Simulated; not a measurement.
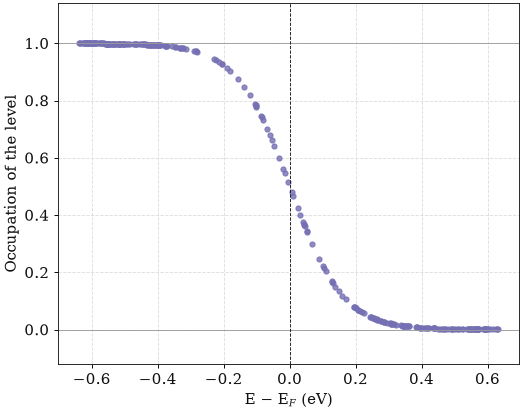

Occupations of the one-electron levels of the k mesh against their energy, from a run on NbAs, space group I4_1md, 4 atoms in the cell, with the program.

Name the smearing function and its width.

Answer. Fermi-Dirac smearing with a width of 0.08 eV. The occupations stay between 0 and 1 and have long exponential tails; the slope at the Fermi level is 1/(4 × width).

Run time: the run behind this (4 atoms in its input) needed 58 s on one thread of Intel Xeon Platinum 8488C (Sapphire Rapids), with a peak memory of 0.78 GiB. The host was shared, so the time is rough. The program was a development build.
